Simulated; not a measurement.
**Single-point calculation, with input and output: CH4B2Si**

- system: CH4B2Si
- method: RKS PBE-D4/def2-TZVPP

The geometry comes from this level: PBE0-D4/def2-TZVP.

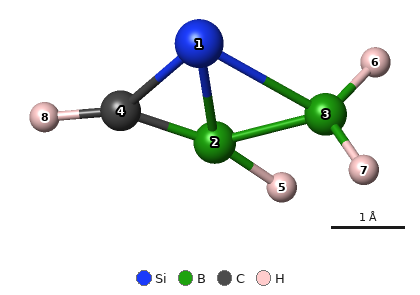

Figure 1. The input geometry (ball-and-stick view, seen at a tilt; atoms are numbered from 1 in the order of the input). Bond lengths as drawn: B–B 1.68 Å, B–C 1.41 Å, B–H 1.20 to 1.24 Å, B–Si 1.97 to 2.17 Å, C–H 1.08 Å and C–Si 1.80 Å.

### Input file
```yaml
crystal:
  periodic: [false, false, false]
  atoms:
    - {symbol: Si, position_ang: [0.907251, -0.813934, 1.036016]}
    - {symbol: B, position_ang: [-0.396740, -0.320816, -0.362354]}
    - {symbol: B, position_ang: [0.328538, 1.094490, 0.188932]}
    - {symbol: C, position_ang: [-0.253325, -1.682169, -0.033335]}
    - {symbol: H, position_ang: [-0.804073, 0.711126, -0.916847]}
    - {symbol: H, position_ang: [-0.292702, 1.789347, 0.939344]}
    - {symbol: H, position_ang: [1.172300, 1.597228, -0.494589]}
    - {symbol: H, position_ang: [-0.574521, -2.690176, -0.226356]}
basis:
  gaussian: {orbitals: def2-TZVPP}
hamiltonian: {xc: pbe, dispersion: d4}
```

Launched with:
```bash
dft run in.yaml --threads 2 --pin off --events-out ev --progress --plain --max-ram 4352MiB
```

### Output
```
Functional definition: PBE
  name "PBE"
  cite "Perdew, Burke & Ernzerhof, Phys. Rev. Lett. 77, 3865 (1996) doi:10.1103/PhysRevLett.77.3865"
  parent pbe
  parameter kappa = 0.804
  parameter beta = 0.06672455060314922
  exchange = pbe_x(kappa = kappa, mu = beta*pi^2/3)
  correlation = pbe_c(beta = beta)
1042 factors; their error is unknown
mean field evaluation 1: about -10307.0972 eV, gradient 7.6e1 eV
mean field evaluation 2: about -10224.4088 eV, gradient 1.6e2 eV
mean field evaluation 4: about -10321.4589 eV, gradient 2.5e1 eV
mean field evaluation 8: about -10323.5700 eV, gradient 2.2e-1 eV
mean field evaluation 16: about -10323.5435 eV, gradient 2.2e-4 eV
mean field -10323.54351931 eV, -379.3832267855 hartree, gradient 3.5e-5 eV, S^2 0.000000; 0 other end points of the search recorded, 0 dependent functions left out
reference -10323.54356111 eV, -379.3832283216 hartree; 17, 17 occupied and 174, 174 virtual orbitals, 1042 factors
Total energy: -10323.72033821 eV, -379.3897247603 hartree
```

### Key numbers

```json
{"quantity": "outcome", "value": "converged"}
{"quantity": "total energy", "value": "−10323.7203 eV"}
{"quantity": "mean-field energy", "value": "−10323.5436 eV"}
{"quantity": "dispersion energy", "value": "−0.1768 eV"}
{"quantity": "SCF solution under orbital rotations", "value": "stable"}
{"quantity": "hardware", "value": "2 threads of Intel Xeon, 15 GiB of memory available, shared host"}
{"quantity": "wall time", "value": "1.4 s (CPU time 2.6 s)"}
{"quantity": "peak memory", "value": "0.22 GiB"}
```
